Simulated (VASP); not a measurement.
# WC: density of states, r²SCAN and r²SCAN with spin–orbit coupling

Qusongite (WC), hexagonal, space group P6̄m2 (No. 187), a = 2.907 Å and c = 2.837 Å. The same cell was run in VASP with r²SCAN and r²SCAN with spin–orbit coupling. Each set counts from its own Fermi level. Curves are smoothed (Gaussian, σ = 0.1 eV). Projections count the spheres around the atoms, so they don't add up to the total.

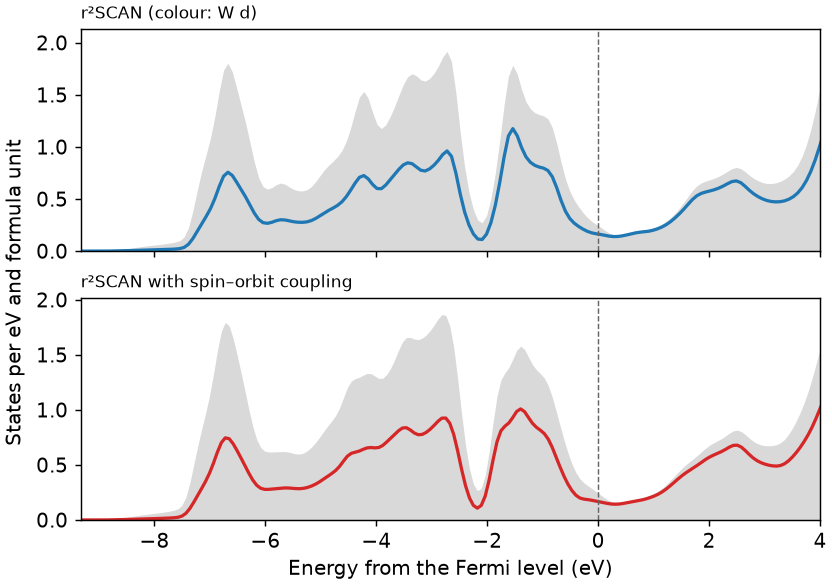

Means are taken over the group of filled bands that holds most of a shell.

```
                          level  states at the Fermi level (per eV and formula unit)  mean energy of filled W d (eV)
                         r²SCAN                                                 0.25                           −3.46
r²SCAN with spin–orbit coupling                                                 0.24                           −3.49
```

The mean energies in the table differ by less than 0.1 eV. A mean energy doesn't show how spin–orbit coupling splits a shell; the curves do.

Unless a measurement is named, the values are calculated.

Wall times of the underlying runs (VASP, SCF and DOS, WC, 2 atoms, k-mesh 13×13×12, cutoff 520 eV), all on 2 MPI ranks of Intel Xeon Platinum 8488C (Sapphire Rapids), shared host:

| level | wall time |
| --- | --- |
| r2SCAN | 42 s |
| r2SCAN, spin-orbit | 5.1 min |
